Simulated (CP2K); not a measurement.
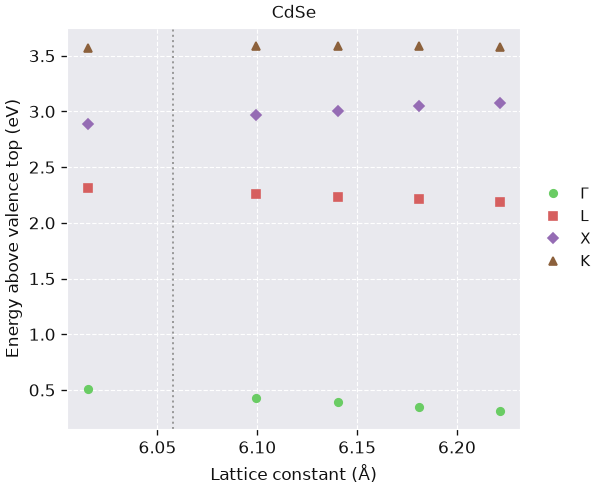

Lowest conduction level at each named k point, counted from the valence-band top at Γ. One run is left out (dotted line).

System: zincblende CdSe, space group F-43m, 2 atoms in the primitive cell. The cell is scaled uniformly. Computed with CP2K 2026.2: PBEsol, POTENTIAL_UZH Cd GTH-PBE-q12, Se GTH-PBE-q6; TZVP-MOLOPT-PBE-GTH basis, no spin polarisation, no spin-orbit coupling, 8×8×8 k mesh.

```
       cell  Γ (eV)  L (eV)  X (eV)  K (eV)
a = 6.015 Å    0.51    2.31    2.88    3.57
a = 6.099 Å    0.43    2.26    2.97    3.58
a = 6.141 Å    0.39    2.24    3.01    3.59
a = 6.181 Å    0.35    2.21    3.04    3.59
a = 6.221 Å    0.31    2.18    3.08    3.58
```

> Fill in the row for a = 6.058 Å.

Fits through the other points against the logarithm of the volume give 0.47 eV at Γ, 2.28 eV at L, 2.93 eV at X and 3.58 eV at K (straight lines). The run itself gives 0.47, 2.29, 2.93 and 3.58 eV, within 0.01 eV of the estimates.

> Which of these conduction levels is lowest, and does that change?

The lowest is the one at Γ, over the whole range, so among these points the gap stays direct.

> What are the deformation potentials dE/d ln V?

Straight lines against ln V have slopes of −1.9 eV at Γ, −1.2 eV at L, +1.9 eV at X and +0.2 eV at K.

The potentials were made for another functional. The basis of atomic orbitals isn't converged, which shifts gaps and empty levels. Spin-orbit coupling is left out, which matters for Se. LDA, GGA and most meta-GGA functionals understate gaps. The usual form of CdSe is wurtzite, though both occur.

Time and hardware: 6 timed runs behind this (PBEsol single point; inputs of 2 atoms) took 11 to 14 s of wall time each (median 12 s), on 2 threads of Arm Neoverse V2. Launch command: `OMP_NUM_THREADS=2 cp2k.psmp -i cdse_eos.inp -o cdse_eos.out`. The hosts were shared, so the times are rough.
